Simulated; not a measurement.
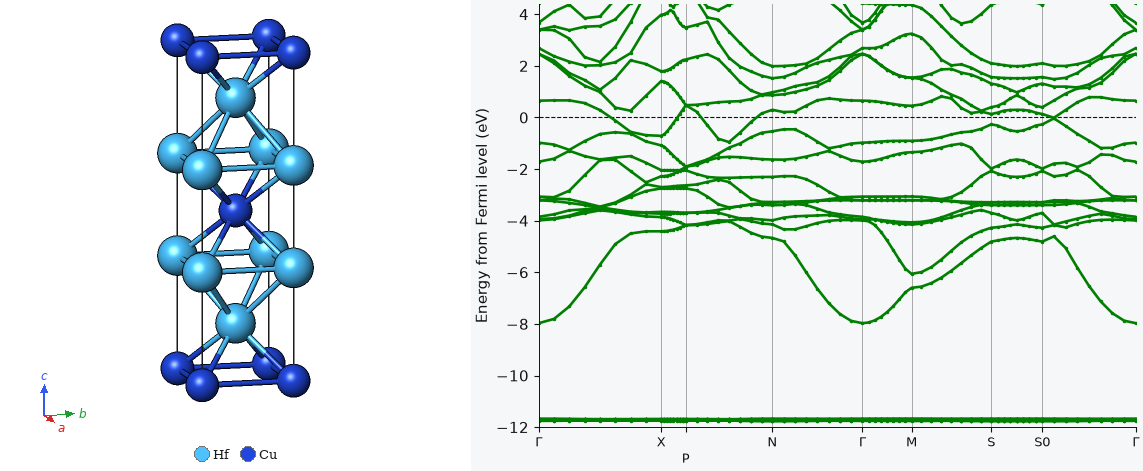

Band structure, beside the structure. Energies are counted from the Fermi level. The path runs straight from each named point to the next.

System: Hf2Cu, space group I4/mmm (No. 139), 3 atoms in the cell.

```cif
data_structure
_symmetry_space_group_name_H-M 'I4/mmm'
_symmetry_Int_Tables_number 139
_cell_length_a 3.1528
_cell_length_b 3.1528
_cell_length_c 11.1190
_cell_angle_alpha 90.000
_cell_angle_beta 90.000
_cell_angle_gamma 90.000
_cell_volume 110.53
loop_
_atom_site_label
_atom_site_type_symbol
_atom_site_symmetry_multiplicity
_atom_site_Wyckoff_symbol
_atom_site_fract_x
_atom_site_fract_y
_atom_site_fract_z
_atom_site_occupancy
Hf1 Hf 4 e 0.00000 0.00000 0.34389 1
Cu1 Cu 2 a 0.00000 0.00000 0.00000 1
```

DFT, PBE, PAW with the program's default frozen-core files, scalar-relativistic, no spin polarisation, 18×18×18 k mesh, 420 eV cutoff, Fermi-Dirac smearing of 0.08 eV.

### Metal, semiconductor or insulator?

A metal: 1 band crosses the Fermi level along this path.

### Which levels at M lie nearest to the Fermi level?

At M the nearest levels lie 0.90 eV below and 0.45 eV above the Fermi level.

Spin-orbit coupling is left out, which matters for Hf.

Cost: the run behind this (3 atoms in its input) took 1.7 min (wall time) on one thread (processor not recorded). The program was a development build.
